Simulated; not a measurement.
Run report: IrP₂, single-point calculation

The run: single-point calculation of IrP₂ (P2₁/c, 12 atoms in the cell). Method and program: DFT PBEsol, scalar-relativistic, plane waves, PAW, no spin polarisation.

The structure derives from a Materials Project entry. Figures and captions count atoms from 1; the log counts them from 0 in places.

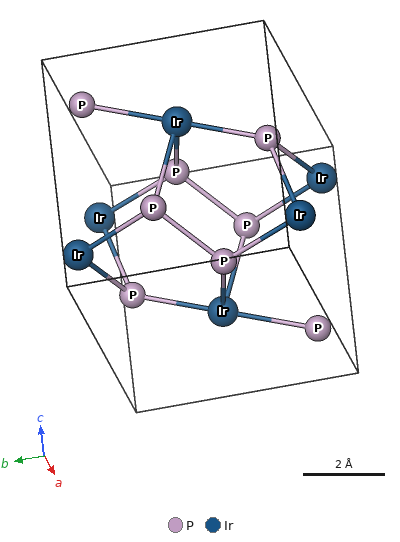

Figure 1. The structure as given in the input (ball-and-stick view of the cell of the calculation, seen at an oblique angle).

**Key numbers**

```tsv
quantity	value
outcome	converged
space group (tolerance 0.01 Å)	P2₁/c (14)
electrons treated	108
free energy	−53126.0287 eV
Fermi energy	14.230 eV
gap on the k-point mesh	0.63 eV
pressure	−3.16 GPa
largest force (length of the vector)	0.252 eV/Å
hardware	4 threads of Arm Neoverse N1, 98 GiB of memory available, shared host
wall time	83 s (CPU time 5.5 min)
peak memory	1 GiB
```

**Remarks**

Spin–orbit coupling is left out, which matters for Ir.

**The input**
```yaml
crystal:
  lattice:
    - [5.7723350975, 0.0, 0.0]
    - [0.0, 5.80673151, 0.0]
    - [-2.1284997265, 0.0, 5.4731408836]
  atoms:
    - { symbol: P, position: [0.1580067, 0.88188186, 0.87028772] }
    - { symbol: P, position: [0.8419933, 0.38188186, 0.62971228] }
    - { symbol: P, position: [0.8419933, 0.11811814, 0.12971228] }
    - { symbol: P, position: [0.1580067, 0.61811814, 0.37028772] }
    - { symbol: P, position: [0.33432299, 0.37720527, 0.18854639] }
    - { symbol: P, position: [0.66567701, 0.87720527, 0.31145361] }
    - { symbol: P, position: [0.66567701, 0.62279473, 0.81145361] }
    - { symbol: P, position: [0.33432299, 0.12279473, 0.68854639] }
    - { symbol: Ir, position: [0.27186641, 0.49883041, 0.79157869] }
    - { symbol: Ir, position: [0.72813359, 0.99883041, 0.70842131] }
    - { symbol: Ir, position: [0.72813359, 0.50116959, 0.20842131] }
    - { symbol: Ir, position: [0.27186641, 0.00116959, 0.29157869] }
basis:
  ecutwfc: 420
  fft_grid_basis: typed
kpoints:
  mp_grid: { grid: [6, 6, 6] }
hamiltonian:
  xc: pbesol
  pseudopotentials: { kind: paw }
scf:
  occupations: { method: gaussian, width: 0.05 }
output:
  forces: true
  stress: true
  eigenvalues: true
  bader: true
  write_density: true
  volumetric_format: npy
```

Launch command:
```bash
dft run input.yaml --threads 4 --pin off --max-ram 8192MiB --backend cpu --events-out ev --progress --plain --runs-dir out
```

**Log**
```
Engine: dft, aarch64-unknown-linux-gnu
Pseudopotentials: kind: paw
Pseudopotential: P, paw, valence charge 5, recommended cutoff 420 eV (normal), P.paw
Pseudopotential: Ir, paw, valence charge 17, recommended cutoff 420 eV (normal), Ir.paw
Functional definition: PBEsol
  exchange = pbesol_x
  correlation = pbesol_c
Crystal: 12 atoms, lattice volume = 183.451 Å³
Basis set: ecut = 420 eV, 3599 PW (Γ), exchange–correlation on 80×80×80 points (8 copies of the dense FFT grid, shifted against one another)
Bands: 66, of which v1, the nominal top of the filled ones, is band 54 counted from 1 (53 counted from 0)
Symmetry: 4 space group operations
Space group: P21/c (ITA 14), of the structure as read, at distance tolerance 5.7e-5 Å
k-points: 80 of 216
Non-local potential: P, projectors of the file, l = 0: 2, l = 1: 2, l = 2: 2
Non-local potential: Ir, projectors of the file, l = 0: 3, l = 1: 2, l = 2: 2, l = 3: 1
PAW form: soft (Blöchl's): semilocal exchange-correlation on the pseudo side does not see the compensation charge
PAW frozen core: P, regenerated for the run's functional, and the local potential with it (the file was generated under x = pbe(κ = 0.804, μ = 0.2195149727645171), c = pbe(β = 0.06672455060314922))
PAW frozen core: Ir, regenerated for the run's functional, and the local potential with it (the file was generated under x = pbe(κ = 0.804, μ = 0.2195149727645171), c = pbe(β = 0.06672455060314922))
PAW one-centre angular grid: P, 110 points (default); XC on 64 Gauss nodes
PAW one-centre angular grid: Ir, 590 points (default); XC on 64 Gauss nodes
Initial density: superposition of atomic densities (neutral atoms: chi_scale 0, normalization atom), corrected by the library's trained network
Initial wavefunctions: pseudopotential atomic-orbital guess
Functional: x = pbesol(κ = 0.804, μ = 0.12345679012345678), c = pbesol(β = 0.046)
SCF iter   1: F=—  HF=-53126.036193 eV  |F-HF|=—  |Δ(HF+E_count)|=         —  Δρ=5.78e-3  dr2=3.78e-2  ethr=1.77e-3  ⟨swp⟩=7.6  Hψ=23034  notcnv=0  defer=67
preconditioner: auto → Resta (q_TF=auto, 2.498 Å⁻¹)  ε∞=9.2  [insulator: Δε(μ)=0.643 eV  Ē_g=8.359 eV  σ=0.050 eV  W_gap=1.00  n_scr=52 (ndim 8)  ℏωp=23.9 eV  f_vac=0.000  D(μ)=0.00/eV (n_scr^D=0)  ε∞_Penn≈9.2]
SCF iter   2: F=—  HF=-53126.030709 eV  |F-HF|=—  |Δ(HF+E_count)|=   5.48e-3  Δρ=3.26e-3  dr2=1.20e-2  ethr=3.50e-5  ⟨swp⟩=2.3  Hψ=7839  notcnv=0  defer=170
SCF iter   3: F=—  HF=-53126.028717 eV  |F-HF|=—  |Δ(HF+E_count)|=   1.99e-3  Δρ=4.58e-4  dr2=3.83e-4  ethr=1.11e-5  ⟨swp⟩=2.0  Hψ=7500  notcnv=0  defer=29
automatic band count: iteration 3 solves 63 bands in place of 66: the levels show a gap, and the empty bands left out lie too high to hold charge; the band table lists the bands solved (type scf.n_extra_bands for more)
SCF iter   4: F=—  HF=-53126.028674 eV  |F-HF|=—  |Δ(HF+E_count)|=   4.33e-5  Δρ=1.29e-4  dr2=2.89e-5  ethr=3.54e-7  ⟨swp⟩=2.1  Hψ=7803  notcnv=0  defer=29
SCF iter   5: F=—  HF=-53126.028660 eV  |F-HF|=—  |Δ(HF+E_count)|=   1.41e-5  Δρ=3.10e-5  dr2=1.59e-6  ethr=2.67e-8  ⟨swp⟩=2.3  Hψ=7532  notcnv=0  defer=29
SCF iter   6: F=—  HF=-53126.028660 eV  |F-HF|=—  |Δ(HF+E_count)|=   4.65e-7  Δρ=9.92e-6  dr2=1.98e-7  ethr=1.47e-9  ⟨swp⟩=2.4  Hψ=7848  notcnv=0  defer=29
SCF iter   7: F=-53126.028660 eV  HF=-53126.028660 eV  |F-HF|=4.77e-9  |Δ(HF+E_count)|=   1.54e-8  Δρ=2.21e-6  dr2=7.84e-9  ethr=9.26e-11  ⟨swp⟩=9.2  Hψ=19534  notcnv=0
SCF 1 converged in 7 iterations: F = -53126.028660 eV  dr2 = 7.84e-9
  greatest PAW one-centre occupation: 1.000 electrons in one spin orbital (limit 2), on the Ir atom at site 11 (counted from 0), in its partial waves of l = 0
```

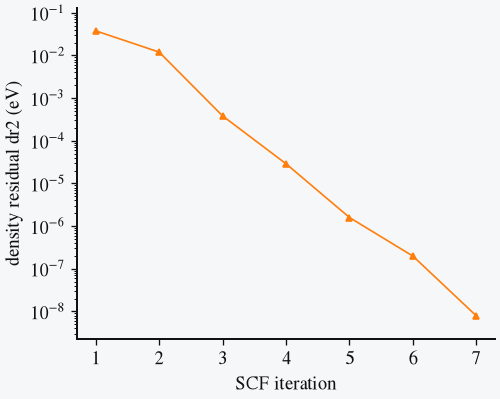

Figure 2. Convergence of the self-consistent field: density residual dr2 against the SCF iteration. The residual falls at every step.

```
SCF converged after 7 iterations
Free energy (F): -53126.028660 eV
Harris-Foulkes:  -53126.028660 eV  (|F-HF|=4.77e-9)
Internal energy: -53126.028660 eV  (E = F + TS)
E sigma→0 (E₀):  -53126.028660 eV
Fermi energy:    14.230087 eV
--- Per-component energies (eV) ---
  E_band       = -806.496077
  E_kinetic    = 3068.774893
  E_local      = -8144.739456  (includes V_loc(G=0)·N_el)
  E_nonlocal   = 566.490071
  E_hartree    = 3199.373367
  E_xc         = -1563.578008
  E_vxc        = -1697.156996  (∫ρ·V_xc dr)
  E_paw        = -40787.026962  (= ΣΔE_a)
  E_vpaw       = -998.618669  (= ΣTr[D̂ρ^β])
  E_aug_tail   = 0.000275  (compensation charges beyond the density's cutoff)
  E_ewald      = -9466.752748
  E_core_change = 1.429908  (= ΣΔE_core)
  E_smearing   = -0.000000  (= −TS)
  E_closure    = 0.000000  (closes the sum)
  Σ components = -53126.028660   (vs F -53126.028660, Δ=0.00e0)
--- Forces (eV/Å), atoms counted from 1 ---
  atom   1  P     -0.14570741    -0.17725162     0.10438893
  atom   2  P      0.14570741    -0.17725162    -0.10438893
  atom   3  P      0.14570741     0.17725162    -0.10438893
  atom   4  P     -0.14570741     0.17725162     0.10438893
  atom   5  P      0.08493244    -0.19265940    -0.04672269
  atom   6  P     -0.08493244    -0.19265940     0.04672269
  atom   7  P     -0.08493244     0.19265940     0.04672269
  atom   8  P      0.08493244     0.19265940    -0.04672269
  atom   9  Ir     0.02937683     0.04901251     0.04691893
  atom  10  Ir    -0.02937683     0.04901251    -0.04691893
  atom  11  Ir    -0.02937683    -0.04901251    -0.04691893
  atom  12  Ir     0.02937683    -0.04901251     0.04691893
  max |Σ_I F_I| component: 3.12e-17 eV/Å
--- Stress (GPa, compression-positive) ---
       -3.187707       0.000000      -0.689720
        0.000000      -2.964889       0.000000
       -0.689720       0.000000      -3.322214
  P = ⅓ Tr σ = -3.1583 GPa (-31.583 kbar)
--- Band table (eV; the first three rows and the last of 80) ---
  k-point 0: bands = ["-78.3875", "-78.3874", "-78.3823", "-78.3823", "-35.4134", "-35.4133", "-35.3123", "-35.3104", "-35.2963", "-35.2963", "-35.2853", "-35.2844", "-35.1685", "-35.1648", "-35.1561", "-35.1561", "-0.4183", "1.7761", "1.8863", "1.9294", "4.4302", "4.9226", "5.1364", "5.2147", "6.6154", "7.5848", "7.5989", "7.6146", "7.8878", "8.6601", "8.6992", "8.9814", "9.0539", "9.2325", "9.3593", "9.4012", "9.8947", "10.1313", "10.2121", "10.3445", "10.6563", "10.8799", "11.0713", "11.2982", "11.4053", "11.5006", "11.7072", "11.7618", "11.8219", "11.8792", "11.8955", "12.3020", "12.4969", "12.6291", "14.5422", "15.3457", "16.2723", "16.6681", "16.9804", "17.8319", "18.2105", "18.2972", "19.0937"]
  k-point 1: bands = ["-78.3875", "-78.3874", "-78.3824", "-78.3824", "-35.4118", "-35.4117", "-35.3121", "-35.3104", "-35.2965", "-35.2965", "-35.2867", "-35.2859", "-35.1682", "-35.1650", "-35.1562", "-35.1562", "-0.2894", "1.6744", "1.9155", "1.9789", "4.4187", "4.6560", "4.8996", "5.0041", "6.9997", "7.6003", "7.6271", "7.8474", "7.9195", "8.2777", "8.6637", "8.7842", "9.1748", "9.2200", "9.5668", "9.6809", "9.6835", "9.9350", "10.1861", "10.7214", "10.7823", "10.9194", "11.1439", "11.3419", "11.4047", "11.5041", "11.7131", "11.7686", "11.7852", "11.8805", "11.9971", "12.2087", "12.5539", "12.7970", "14.6832", "15.3239", "16.2876", "16.5653", "17.0478", "17.7321", "17.8324", "18.3476", "18.8307"]
  k-point 2: bands = ["-78.3874", "-78.3874", "-78.3824", "-78.3824", "-35.4086", "-35.4085", "-35.3117", "-35.3107", "-35.2968", "-35.2968", "-35.2895", "-35.2891", "-35.1674", "-35.1655", "-35.1564", "-35.1563", "0.0810", "1.2363", "2.0837", "2.0979", "4.3295", "4.3864", "4.5010", "4.6434", "7.5015", "7.6013", "7.6487", "7.8325", "7.9855", "8.0959", "8.7699", "8.8620", "8.9066", "9.3266", "9.5382", "9.7113", "9.8958", "10.1715", "10.3084", "10.5557", "10.7736", "11.0368", "11.1327", "11.2207", "11.5532", "11.5784", "11.6480", "11.8552", "11.8927", "11.9149", "12.0886", "12.1439", "12.9672", "13.3780", "14.9707", "15.3203", "16.1675", "16.2104", "17.1416", "17.4700", "17.5575", "17.6174", "18.2252"]
  k-point 79: bands = ["-78.3875", "-78.3875", "-78.3823", "-78.3823", "-35.4133", "-35.4133", "-35.3116", "-35.3116", "-35.2961", "-35.2961", "-35.2848", "-35.2848", "-35.1667", "-35.1667", "-35.1561", "-35.1561", "1.6248", "1.6248", "2.2627", "2.2627", "2.5881", "2.5881", "4.0718", "4.0718", "6.6860", "6.6860", "7.2332", "7.2332", "8.3883", "8.3883", "9.3502", "9.3502", "9.8660", "9.8660", "10.2948", "10.2948", "10.3741", "10.3741", "10.6228", "10.6228", "10.9757", "10.9757", "11.0862", "11.0862", "11.7587", "11.7587", "12.0316", "12.0316", "12.3731", "12.3731", "13.1332", "13.1332", "13.9152", "13.9152", "15.5693", "15.5693", "16.3119", "16.3119", "16.5724", "16.5724", "16.9329", "16.9329", "17.2816"]
--- Bader charges: 12 sites ---
  site symbol  charge [e]  shift [e]
     0      P      0.0628     0.0021
     1      P      0.0628     0.0021
     2      P      0.0628     0.0021
     3      P      0.0628     0.0021
     4      P      0.1072     0.0029
     5      P      0.1072     0.0029
     6      P      0.1072     0.0029
     7      P      0.1072     0.0029
     8     Ir     -0.1701     0.0051
     9     Ir     -0.1701     0.0051
    10     Ir     -0.1700     0.0051
    11     Ir     -0.1700     0.0051
  estimated error of the sums over rays = 6.9e-4 e
```

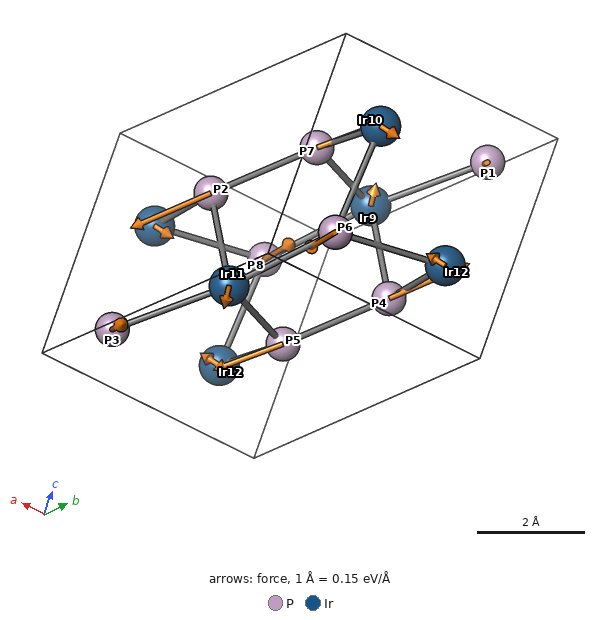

Figure 3. Forces on the atoms as orange arrows (ball-and-stick view of the cell of the calculation, seen at an oblique angle; atoms are numbered from 1 in the order of the input). The largest act on P1, P2, P3, P4 (0.25 eV/Å); P5, P6, P7, P8 (0.22 eV/Å). The geometry is not a stationary point of this energy.

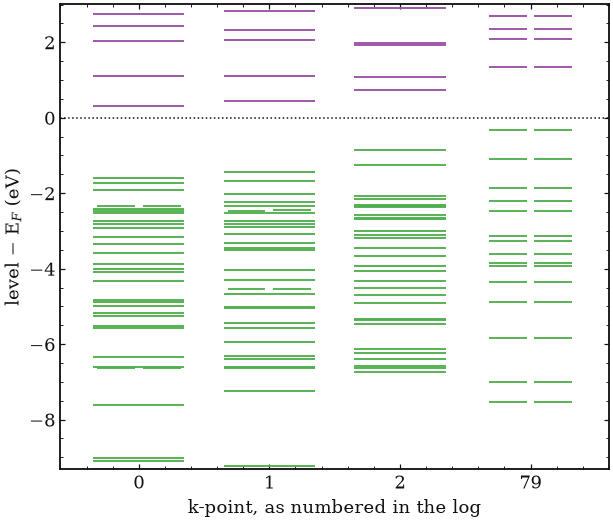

Figure 4. Kohn–Sham levels near the Fermi level (dotted) at the few k-points that the log prints; levels within 0.02 eV of each other stand side by side. Among these points the highest filled and lowest empty levels are 0.63 eV apart, which is the gap on the mesh.
